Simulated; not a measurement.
**Geometry relaxation, with input and output: Mg6O6F (charge −1) (part 1 of 2)**

- system: Mg6O6F (defect cell, 13 atoms in the cell, total charge −1)
- method: DFT PBEsol, scalar-relativistic, plane waves, PAW, PAW set soft_1, no spin polarisation

The structure derives from a Materials Project entry. Figures and captions count atoms from 1; the log counts them from 0 in places.

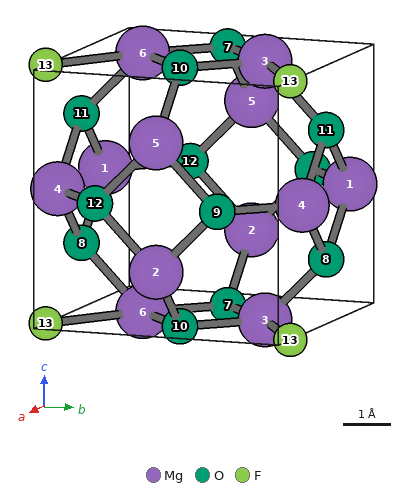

Fig. 1: The starting structure (ball-and-stick view of the cell of the calculation, seen slightly off an axis; atoms are numbered from 1 in the order of the input).

**Input**
```yaml
crystal:
  lattice:
    - [5.5908553031, 0.0, 0.0]
    - [0.0, 5.5908553031, 0.0]
    - [0.0, 0.0, 5.5908553031]
  atoms:
    - { symbol: Mg, position: [0.25, 0.0, 0.5] }
    - { symbol: Mg, position: [0.0, 0.5, 0.25] }
    - { symbol: Mg, position: [0.5, 0.75, 0.0] }
    - { symbol: Mg, position: [0.75, 0.0, 0.5] }
    - { symbol: Mg, position: [0.0, 0.5, 0.75] }
    - { symbol: Mg, position: [0.5, 0.25, 0.0] }
    - { symbol: O, position: [0.25, 0.5, 0.0] }
    - { symbol: O, position: [0.5, 0.0, 0.25] }
    - { symbol: O, position: [0.0, 0.75, 0.5] }
    - { symbol: O, position: [0.75, 0.5, 0.0] }
    - { symbol: O, position: [0.5, 0.0, 0.75] }
    - { symbol: O, position: [0.0, 0.25, 0.5] }
    - { symbol: F, position: [0.8750255931, 0.0, 0.0] }
total_charge: -1
basis:
  ecutwfc: 420
kpoints:
  mp_grid: { grid: [4, 4, 4] }
hamiltonian:
  xc: pbesol
  pseudopotentials: { kind: paw, paw: { folder: soft_1 } }
scf:
  occupations: { method: gaussian, width: 0.05 }
output:
  forces: true
  stress: true
  eigenvalues: true
relax:
  adjacent_minimum: "off"
  f_tol: 0.03
  max_steps: 40
```

Launch command:
```bash
dft run input.yaml --threads 4 --pin off --max-ram 8192MiB --backend cpu --events-out ev --progress --plain --runs-dir out
```

**Output**
```
Warning: [file] the record states the generating functional pbe (its physics header spells it `PBE`), which answers neither for hamiltonian.xc's functional nor for the pbesol family's — results may be inconsistent (PPs are generated against a specific XC)
Warning: [file] the record states the generating functional pbe (its physics header spells it `PBE`), which answers neither for hamiltonian.xc's functional nor for the pbesol family's — results may be inconsistent (PPs are generated against a specific XC)
Warning: [file] the record states the generating functional pbe (its physics header spells it `PBE`), which answers neither for hamiltonian.xc's functional nor for the pbesol family's — results may be inconsistent (PPs are generated against a specific XC)
Warning: output.stress: scf.convergence.dr2_threshold = 1e-7 eV (the SCF's general default) is looser than the 1.3e-9 eV advised for a printed stress (1e-10 eV for each atom of the cell: 13). What an SCF threshold leaves in a stress goes as its square root, and in the free energy as the threshold itself, and one threshold admits the most on a small cell: of the crystals measured, under no hybrid functional and no lock of the moments, on runs that ended without the residual-converged pass, on stresses that held no estimate of that error, the worst erred by over 100 MPa in a component at 1e-7 eV an atom and by under 5 at 1e-10. Every solve of this run answers to scf.convergence.dr2_threshold, and the tensor of one is reported: a single SCF on the reported geometry and on this run's grids (its basis.xc_grid and basis.ecutrho_ratio typed), with scf.convergence.dr2_threshold at 1.3e-9 eV or tighter, prints it and tightens no other solve. Else set scf.convergence.dr2_threshold to 1.3e-9 eV or tighter. The threshold is an SCF's pass mark: one that does not reach it within its budget of iterations ends unconverged, or closes short of it on a stop that the run arms, and scf.convergence.dr2_threshold's page says what that costs each kind of run
Engine: dft, x86_64-unknown-linux-gnu
Pseudopotentials: kind: paw
Pseudopotential: Mg, paw, valence charge 10, recommended cutoff 420 eV (normal), [file]
Pseudopotential: O, paw, valence charge 6, recommended cutoff 420 eV (normal), [file]
Pseudopotential: F, paw, valence charge 7, recommended cutoff 420 eV (normal), [file]
Functional definition: PBEsol
  exchange = pbesol_x
  correlation = pbesol_c
Crystal: 13 atoms, lattice volume = 174.757 Å³
Basis set: ecut = 420 eV, 3407 PW (Γ), exchange–correlation on 80×80×80 points (8 copies of the dense FFT grid, shifted against one another)
Bands: 65, of which v1, the nominal top of the filled ones, is band 52 counted from 1 (51 counted from 0)
Symmetry: 4 space group operations
Space group: Pmm2 (ITA 25), of the structure as read, at distance tolerance 5.6e-5 Å
k-points: 27 of 64 (time reversal used)
Non-local potential: Mg, projectors of the file, l = 0: 3, l = 1: 2, l = 2: 1
Non-local potential: O, projectors of the file, l = 0: 2, l = 1: 2, l = 2: 1
Non-local potential: F, projectors of the file, l = 0: 2, l = 1: 2, l = 2: 1
PAW form: soft (Blöchl's): semilocal exchange-correlation on the pseudo side does not see the compensation charge
PAW frozen core: Mg, regenerated for the run's functional, and the local potential with it (the file was generated under x = pbe(κ = 0.804, μ = 0.2195149727645171), c = pbe(β = 0.06672455060314922))
PAW frozen core: O, regenerated for the run's functional, and the local potential with it (the file was generated under x = pbe(κ = 0.804, μ = 0.2195149727645171), c = pbe(β = 0.06672455060314922))
PAW frozen core: F, regenerated for the run's functional, and the local potential with it (the file was generated under x = pbe(κ = 0.804, μ = 0.2195149727645171), c = pbe(β = 0.06672455060314922))
PAW one-centre angular grid: Mg, 110 points (default); XC on 64 Gauss nodes
PAW one-centre angular grid: O, 110 points (default); XC on 64 Gauss nodes
PAW one-centre angular grid: F, 110 points (default); XC on 64 Gauss nodes
Initial density: superposition of atomic densities (chi_scale 0.1, normalization cell, long waves kept (reshape's long-wave potential 0.31 eV rms))
Initial wavefunctions: pseudopotential atomic-orbital guess
Functional: x = pbesol(κ = 0.804, μ = 0.12345679012345678), c = pbesol(β = 0.046)
SCF iter   1: F=—  HF=-15659.942919 eV  |F-HF|=—  |Δ(HF+E_count)|=         —  Δρ=2.65e-1  dr2=1.64e2  ethr=3.10e-3  ⟨swp⟩=6.4  Hψ=7533  notcnv=0  defer=25
preconditioner: auto → LDOS  [metal: Δε(μ)=0.017 eV  Ē_g=10.747 eV  σ=0.050 eV  W_gap=0.19  n_scr=32 (ndim 8)  ℏωp=18.6 eV  f_vac=0.037  D(μ)=10.47/eV (n_scr^D=92)  β→1.0]
SCF iter   2: F=—  HF=-15649.423616 eV  |F-HF|=—  |Δ(HF+E_count)|=    1.05e1  Δρ=7.84e-2  dr2=9.71e0  ethr=3.10e-3  ⟨swp⟩=4.0  Hψ=4002  notcnv=0  defer=177
SCF iter   3: F=—  HF=-15649.240770 eV  |F-HF|=—  |Δ(HF+E_count)|=   1.83e-1  Δρ=7.18e-2  dr2=7.32e0  ethr=3.10e-3  ⟨swp⟩=3.1  Hψ=3923  notcnv=0  defer=187
SCF iter   4: F=—  HF=-15648.079121 eV  |F-HF|=—  |Δ(HF+E_count)|=    1.16e0  Δρ=3.65e-2  dr2=2.12e0  ethr=3.10e-3  ⟨swp⟩=3.0  Hψ=3092  notcnv=0  defer=179
SCF iter   5: F=—  HF=-15647.705292 eV  |F-HF|=—  |Δ(HF+E_count)|=   3.74e-1  Δρ=1.24e-2  dr2=3.61e-1  ethr=2.04e-3  ⟨swp⟩=2.0  Hψ=2849  notcnv=0  defer=183
SCF iter   6: F=—  HF=-15647.650309 eV  |F-HF|=—  |Δ(HF+E_count)|=   5.50e-2  Δρ=6.60e-3  dr2=1.30e-1  ethr=3.47e-4  ⟨swp⟩=2.1  Hψ=2611  notcnv=0  defer=183
SCF iter   7: F=—  HF=-15647.621247 eV  |F-HF|=—  |Δ(HF+E_count)|=   2.91e-2  Δρ=2.32e-3  dr2=1.91e-2  ethr=1.25e-4  ⟨swp⟩=2.7  Hψ=2224  notcnv=0  defer=183
SCF iter   8: F=—  HF=-15647.620959 eV  |F-HF|=—  |Δ(HF+E_count)|=   2.88e-4  Δρ=2.86e-3  dr2=1.30e-2  ethr=1.83e-5  ⟨swp⟩=2.1  Hψ=2956  notcnv=0  defer=181
SCF iter   9: F=—  HF=-15647.617857 eV  |F-HF|=—  |Δ(HF+E_count)|=   3.10e-3  Δρ=5.04e-4  dr2=7.04e-4  ethr=1.25e-5  ⟨swp⟩=2.0  Hψ=2300  notcnv=0  defer=181
SCF iter  10: F=—  HF=-15647.617726 eV  |F-HF|=—  |Δ(HF+E_count)|=   1.32e-4  Δρ=7.78e-5  dr2=1.18e-5  ethr=6.77e-7  ⟨swp⟩=2.0  Hψ=2330  notcnv=0  defer=181
SCF iter  11: F=-15647.617734 eV  HF=-15647.617736 eV  |F-HF|=2.23e-6  |Δ(HF+E_count)|=   1.02e-5  Δρ=5.58e-5  dr2=4.57e-6  ethr=1.14e-8  ⟨swp⟩=12.2  Hψ=8849  notcnv=0
SCF 1 converged in 11 iterations: F = -15647.617734 eV  dr2 = 4.57e-6
  greatest PAW one-centre occupation: 1.000 electrons in one spin orbital (limit 2), on the Mg atom at site 0 (counted from 0), in its partial waves of l = 0
relax step   1: F+E_penalty+E_count = -15647.61773363 eV  Δ(F+E_penalty+E_count) = +0.000e0 eV  max|allowed force component| = 1.277e0 eV/Å  Δτ_max = 0.0000 Å  (11 SCF iters, dr2 threshold 2.25e-5 eV, accepted)
Initial density: handed on by an earlier stage of this run
Initial wavefunctions: those handed on with the density
iter 1 solved again at ethr=4.36e-4 eV; its pass at ethr=3.10e-3 eV (dr2=4.54e-1 eV) is discarded
SCF iter   1: F=—  HF=-15648.161799 eV  |F-HF|=—  |Δ(HF+E_count)|=         —  Δρ=2.16e-2  dr2=4.53e-1  ethr=4.36e-4  ⟨swp⟩=1.1  Hψ=6377  notcnv=0  defer=173
preconditioner: auto → Resta (q_TF=auto, 2.502 Å⁻¹)  ε∞=3.3  [insulator: Δε(μ)=2.750 eV  Ē_g=13.965 eV  σ=0.050 eV  W_gap=1.00  n_scr=32 (ndim 8)  ℏωp=21.0 eV  f_vac=0.115  D(μ)=0.00/eV (n_scr^D=0)  ε∞_Penn≈3.3]
SCF iter   2: F=—  HF=-15648.033255 eV  |F-HF|=—  |Δ(HF+E_count)|=   1.29e-1  Δρ=9.41e-3  dr2=8.26e-2  ethr=4.36e-4  ⟨swp⟩=2.1  Hψ=2483  notcnv=0  defer=173
SCF iter   3: F=—  HF=-15648.012184 eV  |F-HF|=—  |Δ(HF+E_count)|=   2.11e-2  Δρ=4.08e-3  dr2=1.67e-2  ethr=7.94e-5  ⟨swp⟩=2.1  Hψ=2938  notcnv=0  defer=189
SCF iter   4: F=—  HF=-15648.009070 eV  |F-HF|=—  |Δ(HF+E_count)|=   3.11e-3  Δρ=9.49e-4  dr2=6.71e-4  ethr=1.60e-5  ⟨swp⟩=2.0  Hψ=2458  notcnv=0  defer=189
SCF iter   5: F=—  HF=-15648.009198 eV  |F-HF|=—  |Δ(HF+E_count)|=   1.29e-4  Δρ=3.25e-4  dr2=1.49e-4  ethr=6.45e-7  ⟨swp⟩=2.0  Hψ=2305  notcnv=0  defer=189
SCF iter   6: F=-15648.009179 eV  HF=-15648.009174 eV  |F-HF|=4.43e-6  |Δ(HF+E_count)|=   2.38e-5  Δρ=9.20e-5  dr2=1.82e-5  ethr=9.62e-8  ⟨swp⟩=10.2  Hψ=8013  notcnv=0
SCF 2 converged in 6 iterations: F = -15648.009179 eV  dr2 = 1.82e-5
relax step   2: F+E_penalty+E_count = -15648.00917878 eV  Δ(F+E_penalty+E_count) = -3.914e-1 eV  max|allowed force component| = 3.863e-1 eV/Å  Δτ_max = 0.1949 Å  (6 SCF iters, dr2 threshold 1.00e-4 eV, accepted)
SCF iter   1: F=—  HF=-15648.027349 eV  |F-HF|=—  |Δ(HF+E_count)|=         —  Δρ=2.65e-3  dr2=5.98e-3  ethr=1.21e-4  ⟨swp⟩=3.0  Hψ=3206  notcnv=0  defer=189
preconditioner: auto → Resta (q_TF=auto, 2.502 Å⁻¹)  ε∞=3.3  [insulator: Δε(μ)=3.006 eV  Ē_g=14.006 eV  σ=0.050 eV  W_gap=1.00  n_scr=32 (ndim 8)  ℏωp=21.0 eV  f_vac=0.111  D(μ)=0.00/eV (n_scr^D=0)  ε∞_Penn≈3.3]
SCF iter   2: F=—  HF=-15648.026208 eV  |F-HF|=—  |Δ(HF+E_count)|=   1.14e-3  Δρ=1.29e-3  dr2=1.33e-3  ethr=5.75e-6  ⟨swp⟩=2.0  Hψ=2764  notcnv=0  defer=189
SCF iter   3: F=—  HF=-15648.026141 eV  |F-HF|=—  |Δ(HF+E_count)|=   6.72e-5  Δρ=5.47e-4  dr2=3.60e-4  ethr=1.28e-6  ⟨swp⟩=2.0  Hψ=2322  notcnv=0  defer=189
SCF iter   4: F=—  HF=-15648.026087 eV  |F-HF|=—  |Δ(HF+E_count)|=   5.35e-5  Δρ=1.23e-4  dr2=1.60e-5  ethr=3.47e-7  ⟨swp⟩=2.0  Hψ=2314  notcnv=0  defer=189
SCF iter   5: F=-15648.026094 eV  HF=-15648.026094 eV  |F-HF|=1.62e-7  |Δ(HF+E_count)|=   7.30e-6  Δρ=3.06e-5  dr2=1.58e-6  ethr=8.97e-9  ⟨swp⟩=11.1  Hψ=7972  notcnv=0
SCF 3 converged in 5 iterations: F = -15648.026094 eV  dr2 = 1.58e-6
relax step   3: F+E_penalty+E_count = -15648.02609427 eV  Δ(F+E_penalty+E_count) = -1.692e-2 eV  max|allowed force component| = 2.084e-1 eV/Å  Δτ_max = 0.0200 Å  (5 SCF iters, dr2 threshold 9.33e-6 eV, accepted)
SCF iter   1: F=—  HF=-15648.038709 eV  |F-HF|=—  |Δ(HF+E_count)|=         —  Δρ=2.92e-3  dr2=6.87e-3  ethr=4.43e-5  ⟨swp⟩=3.0  Hψ=3295  notcnv=0  defer=189
preconditioner: auto → Resta (q_TF=auto, 2.502 Å⁻¹)  ε∞=3.3  [insulator: Δε(μ)=3.001 eV  Ē_g=14.009 eV  σ=0.050 eV  W_gap=1.00  n_scr=32 (ndim 8)  ℏωp=21.0 eV  f_vac=0.112  D(μ)=0.00/eV (n_scr^D=0)  ε∞_Penn≈3.3]
SCF iter   2: F=—  HF=-15648.037061 eV  |F-HF|=—  |Δ(HF+E_count)|=   1.65e-3  Δρ=1.34e-3  dr2=1.43e-3  ethr=6.61e-6  ⟨swp⟩=2.0  Hψ=2769  notcnv=0  defer=189
SCF iter   3: F=—  HF=-15648.036694 eV  |F-HF|=—  |Δ(HF+E_count)|=   3.67e-4  Δρ=4.91e-4  dr2=2.85e-4  ethr=1.37e-6  ⟨swp⟩=2.0  Hψ=2321  notcnv=0  defer=189
SCF iter   4: F=—  HF=-15648.036647 eV  |F-HF|=—  |Δ(HF+E_count)|=   4.69e-5  Δρ=1.34e-4  dr2=1.36e-5  ethr=2.74e-7  ⟨swp⟩=2.0  Hψ=2313  notcnv=0  defer=189
SCF iter   5: F=-15648.036653 eV  HF=-15648.036653 eV  |F-HF|=2.73e-7  |Δ(HF+E_count)|=   5.63e-6  Δρ=2.79e-5  dr2=1.23e-6  ethr=3.82e-9  ⟨swp⟩=10.8  Hψ=8042  notcnv=0
SCF 4 converged in 5 iterations: F = -15648.036653 eV  dr2 = 1.23e-6
relax step   4: F+E_penalty+E_count = -15648.03665273 eV  Δ(F+E_penalty+E_count) = -1.056e-2 eV  max|allowed force component| = 1.653e-1 eV/Å  Δτ_max = 0.0249 Å  (5 SCF iters, dr2 threshold 3.97e-6 eV, accepted)
SCF iter   1: F=—  HF=-15648.047062 eV  |F-HF|=—  |Δ(HF+E_count)|=         —  Δρ=2.91e-3  dr2=7.22e-3  ethr=4.34e-5  ⟨swp⟩=3.0  Hψ=3265  notcnv=0  defer=189
preconditioner: auto → Resta (q_TF=auto, 2.502 Å⁻¹)  ε∞=3.3  [insulator: Δε(μ)=2.998 eV  Ē_g=14.010 eV  σ=0.050 eV  W_gap=1.00  n_scr=32 (ndim 8)  ℏωp=21.0 eV  f_vac=0.114  D(μ)=0.00/eV (n_scr^D=0)  ε∞_Penn≈3.3]
SCF iter   2: F=—  HF=-15648.044522 eV  |F-HF|=—  |Δ(HF+E_count)|=   2.54e-3  Δρ=1.29e-3  dr2=1.44e-3  ethr=6.94e-6  ⟨swp⟩=2.0  Hψ=2763  notcnv=0  defer=189
SCF iter   3: F=—  HF=-15648.044063 eV  |F-HF|=—  |Δ(HF+E_count)|=   4.59e-4  Δρ=2.97e-4  dr2=8.45e-5  ethr=1.38e-6  ⟨swp⟩=2.0  Hψ=2319  notcnv=0  defer=189
SCF iter   4: F=—  HF=-15648.044052 eV  |F-HF|=—  |Δ(HF+E_count)|=   1.12e-5  Δρ=1.20e-4  dr2=1.01e-5  ethr=8.13e-8  ⟨swp⟩=2.0  Hψ=2322  notcnv=0  defer=189
SCF iter   5: F=-15648.044053 eV  HF=-15648.044053 eV  |F-HF|=2.37e-8  |Δ(HF+E_count)|=   9.64e-7  Δρ=3.16e-5  dr2=9.44e-7  ethr=7.65e-9  ⟨swp⟩=10.5  Hψ=7675  notcnv=0
SCF 5 converged in 5 iterations: F = -15648.044053 eV  dr2 = 9.44e-7
relax step   5: F+E_penalty+E_count = -15648.04405317 eV  Δ(F+E_penalty+E_count) = -7.400e-3 eV  max|allowed force component| = 1.674e-1 eV/Å  Δτ_max = 0.0288 Å  (5 SCF iters, dr2 threshold 7.95e-6 eV, accepted)
SCF iter   1: F=—  HF=-15648.207222 eV  |F-HF|=—  |Δ(HF+E_count)|=         —  Δρ=1.98e-2  dr2=3.44e-1  ethr=2.99e-3  ⟨swp⟩=4.0  Hψ=4068  notcnv=0  defer=60
preconditioner: auto → Resta (q_TF=auto, 2.502 Å⁻¹)  ε∞=3.3  [insulator: Δε(μ)=2.913 eV  Ē_g=13.994 eV  σ=0.050 eV  W_gap=1.00  n_scr=32 (ndim 8)  ℏωp=21.0 eV  f_vac=0.124  D(μ)=0.00/eV (n_scr^D=0)  ε∞_Penn≈3.3]
SCF iter   2: F=—  HF=-15648.100495 eV  |F-HF|=—  |Δ(HF+E_count)|=   1.07e-1  Δρ=8.38e-3  dr2=6.35e-2  ethr=3.31e-4  ⟨swp⟩=2.0  Hψ=2941  notcnv=0  defer=189
SCF iter   3: F=—  HF=-15648.083775 eV  |F-HF|=—  |Δ(HF+E_count)|=   1.67e-2  Δρ=3.58e-3  dr2=1.21e-2  ethr=6.10e-5  ⟨swp⟩=2.0  Hψ=2477  notcnv=0  defer=189
SCF iter   4: F=—  HF=-15648.081229 eV  |F-HF|=—  |Δ(HF+E_count)|=   2.55e-3  Δρ=9.01e-4  dr2=4.36e-4  ethr=1.16e-5  ⟨swp⟩=2.0  Hψ=2366  notcnv=0  defer=189
SCF iter   5: F=—  HF=-15648.081388 eV  |F-HF|=—  |Δ(HF+E_count)|=   1.59e-4  Δρ=2.05e-4  dr2=5.82e-5  ethr=4.19e-7  ⟨swp⟩=2.0  Hψ=2356  notcnv=0  defer=190
SCF iter   6: F=-15648.081384 eV  HF=-15648.081382 eV  |F-HF|=1.54e-6  |Δ(HF+E_count)|=   5.77e-6  Δρ=6.23e-5  dr2=7.22e-6  ethr=1.70e-8  ⟨swp⟩=10.8  Hψ=7804  notcnv=0
SCF 6 converged in 6 iterations: F = -15648.081384 eV  dr2 = 7.22e-6
relax step   6: F+E_penalty+E_count = -15648.08138358 eV  Δ(F+E_penalty+E_count) = -3.733e-2 eV  max|allowed force component| = 7.366e-2 eV/Å  Δτ_max = 0.1940 Å  (6 SCF iters, dr2 threshold 1.76e-5 eV, accepted)
SCF iter   1: F=—  HF=-15648.084356 eV  |F-HF|=—  |Δ(HF+E_count)|=         —  Δρ=2.34e-3  dr2=4.10e-3  ethr=1.03e-4  ⟨swp⟩=3.0  Hψ=3176  notcnv=0  defer=191
preconditioner: auto → Resta (q_TF=auto, 2.502 Å⁻¹)  ε∞=3.2  [insulator: Δε(μ)=2.918 eV  Ē_g=14.038 eV  σ=0.050 eV  W_gap=1.00  n_scr=32 (ndim 8)  ℏωp=21.0 eV  f_vac=0.127  D(μ)=0.00/eV (n_scr^D=0)  ε∞_Penn≈3.2]
SCF iter   2: F=—  HF=-15648.083672 eV  |F-HF|=—  |Δ(HF+E_count)|=   6.83e-4  Δρ=1.12e-3  dr2=9.45e-4  ethr=3.94e-6  ⟨swp⟩=2.0  Hψ=2754  notcnv=0  defer=191
SCF iter   3: F=—  HF=-15648.083478 eV  |F-HF|=—  |Δ(HF+E_count)|=   1.95e-4  Δρ=2.34e-4  dr2=6.39e-5  ethr=9.09e-7  ⟨swp⟩=2.0  Hψ=2299  notcnv=0  defer=191
SCF iter   4: F=—  HF=-15648.083477 eV  |F-HF|=—  |Δ(HF+E_count)|=   9.83e-7  Δρ=9.31e-5  dr2=1.15e-5  ethr=6.14e-8  ⟨swp⟩=2.0  Hψ=2280  notcnv=0  defer=191
SCF iter   5: F=—  HF=-15648.083478 eV  |F-HF|=—  |Δ(HF+E_count)|=   1.39e-6  Δρ=2.80e-5  dr2=1.42e-6  ethr=1.11e-8  ⟨swp⟩=2.0  Hψ=2304  notcnv=0  defer=191
SCF iter   6: F=-15648.083478 eV  HF=-15648.083479 eV  |F-HF|=1.44e-7  |Δ(HF+E_count)|=   6.44e-7  Δρ=1.51e-5  dr2=3.05e-7  ethr=1.01e-9  ⟨swp⟩=10.5  Hψ=7486  notcnv=0
SCF 7 converged in 6 iterations: F = -15648.083478 eV  dr2 = 3.05e-7
relax step   7: F+E_penalty+E_count = -15648.08347845 eV  Δ(F+E_penalty+E_count) = -2.095e-3 eV  max|allowed force component| = 1.440e-2 eV/Å  Δτ_max = 0.0189 Å  (6 SCF iters, dr2 threshold 1.05e-6 eV, accepted)
iter 1 solved again at ethr=2.85e-10 eV; its pass at ethr=3.10e-3 eV (dr2=2.97e-7 eV) is discarded
SCF iter   1: F=—  HF=-15648.083618 eV  |F-HF|=—  |Δ(HF+E_count)|=         —  Δρ=1.48e-5  dr2=2.96e-7  ethr=2.85e-10  ⟨swp⟩=1.0  Hψ=4266  notcnv=0
preconditioner: auto → Resta (q_TF=auto, 2.502 Å⁻¹)  ε∞=3.2  [insulator: Δε(μ)=2.916 eV  Ē_g=14.039 eV  σ=0.050 eV  W_gap=1.00  n_scr=32 (ndim 8)  ℏωp=21.0 eV  f_vac=0.127  D(μ)=0.00/eV (n_scr^D=0)  ε∞_Penn≈3.2]
SCF iter   2: F=—  HF=-15648.083479 eV  |F-HF|=—  |Δ(HF+E_count)|=   1.39e-4  Δρ=4.14e-6  dr2=4.23e-8  ethr=9.62e-11  ⟨swp⟩=3.0  Hψ=6707  notcnv=0
SCF iter   3: F=-15648.083479 eV  HF=-15648.083479 eV  |F-HF|=2.18e-8  |Δ(HF+E_count)|=   1.75e-8  Δρ=2.26e-6  dr2=1.90e-8  ethr=4.07e-11  ⟨swp⟩=2.0  Hψ=5163  notcnv=0
SCF 8 converged in 3 iterations: F = -15648.083479 eV  dr2 = 1.90e-8
relax step   8: F+E_penalty+E_count = -15648.08347861 eV  Δ(F+E_penalty+E_count) = -1.558e-7 eV  max|allowed force component| = 1.434e-2 eV/Å  Δτ_max = 0.0000 Å  (3 SCF iters, accepted)
```

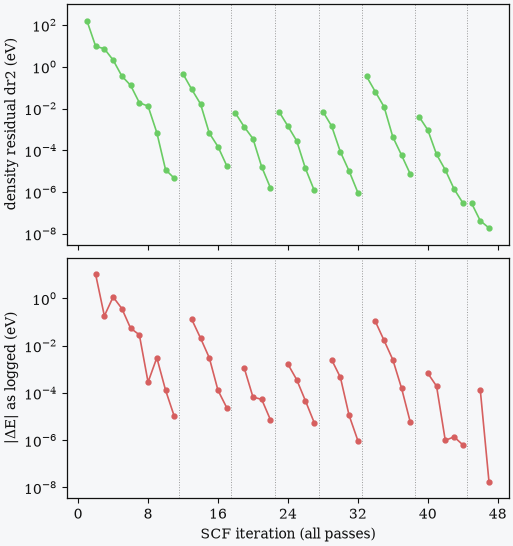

Fig. 2: Convergence of the self-consistent field: density residual dr2 and size of the energy change against the SCF iteration. The dotted lines part the SCF passes of the relaxation: geometry steps, rejected trials and re-solves on a re-selected basis. The 8 passes take 3 to 11 iterations each, 47 in all.

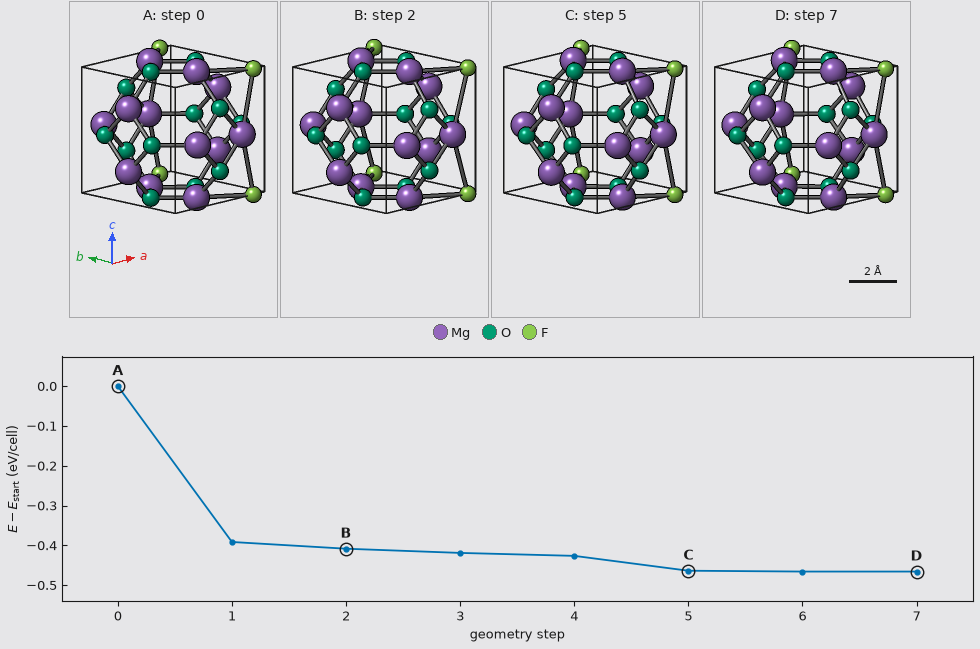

Fig. 3: Frames of the relaxation (ball-and-stick view of the cell of the calculation, seen at an oblique angle) above the curves, on which the letters mark them (the first geometry is step 0 here and step 1 in the log).

Run time: the PBEsol relaxation behind this (13 atoms in its input) took 35 s on 4 threads of Intel Xeon at 2.6 GHz (Ice Lake), with a peak memory of 0.68 GiB. The host was shared with other jobs. The program was a development build.
